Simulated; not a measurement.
System: IrW3, space group Pm-3m, 4 atoms in the cell.

```yaml
crystal:
  lattice:
    - [3.97751, 0.00000, 0.00000]
    - [0.00000, 3.97751, 0.00000]
    - [0.00000, 0.00000, 3.97751]
  atoms:
    - { symbol: Ir, position: [0.50000, 0.50000, 0.50000] }
    - { symbol: W, position: [0.00000, 0.00000, 0.50000] }
    - { symbol: W, position: [0.00000, 0.50000, 0.00000] }
    - { symbol: W, position: [0.50000, 0.00000, 0.00000] }
```

Computed with an electronic-structure code: DFT PBE, scalar-relativistic, plane waves, PAW, no spin polarisation, 12×12×12 k mesh, Gaussian smearing of 0.1 eV.

Predict the main features of the band structure and density of states. The path is Γ–X–M–Γ–R–X|R–M.

A metal: 6 bands cross the Fermi level along this path. Bands cross the Fermi level on every line of the path. At Γ the nearest levels lie 1.49 eV below and 1.08 eV above the Fermi level. The density of states at the Fermi level is about 3.7 per eV and cell (mean within 0.25 eV), or 0.94 per atom.

The structure is an invented one, so it need not be a known or stable phase. Spin-orbit coupling is left out, which matters for Ir and W.

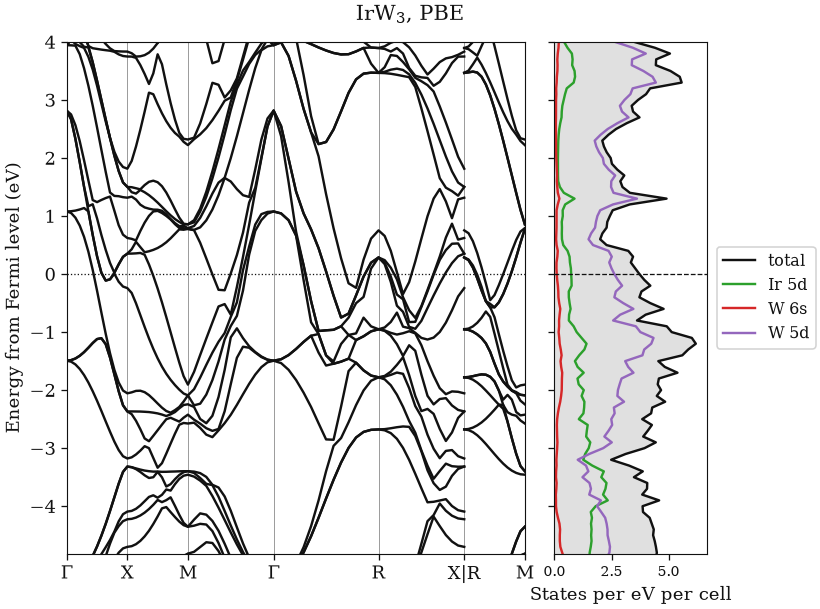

Band structure and density of states. Energies are counted from the Fermi level. The partial curves are projected on Löwdin-orthogonalised atomic shells.

Cost: the PBE single point behind this (4 atoms in its input) needed 1.9 min on one thread of Intel Xeon at 2.5 GHz (Skylake/Cascade Lake), with a peak memory of 0.49 GiB. Launch command: `dft run input.yaml --threads 1 --pin off --max-ram 2560MiB --backend cpu --events-out ev --progress --plain --runs-dir out`. The host was shared, and the program was a development build.
